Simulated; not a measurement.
# Zone-centre vibrations of La₂O₃

La₂O₃, trigonal, space group P3̄m1 (No. 164), with a = 3.883 Å and c = 5.951 Å. Zone-centre modes computed with LDA by linear response (a plane-wave cutoff of 420 eV and 9 × 9 × 4 k-points), at the computed lattice constants. Each line is drawn with a width of 10 cm⁻¹, chosen for the plot; the lines are those of transverse modes, and the longitudinal ones of polar modes lie higher.

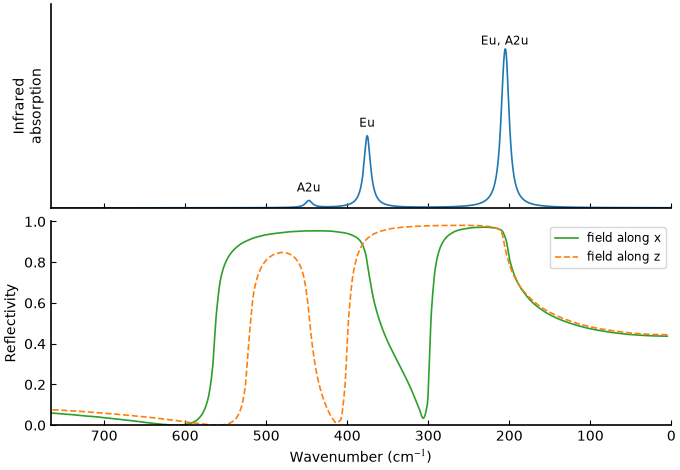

Of the 15 modes at the zone centre three are acoustic. The other 12 lie at eight frequencies. The strongest infrared line is the Eu one at 203.8 cm⁻¹. With the field along x more than 80 % of the light is reflected from about 200 to 290 cm⁻¹ and from about 375 to 550 cm⁻¹: reststrahlen bands. The reflectivity treats each mode as an oscillator whose damping is assumed to be 2 % of its frequency.

The run (DFPT phonons, LDA, La2O3, 5 atoms, k-mesh 9×9×4, cutoff 420 eV) took 52 s on 8 threads of Arm Neoverse V2, shared host.
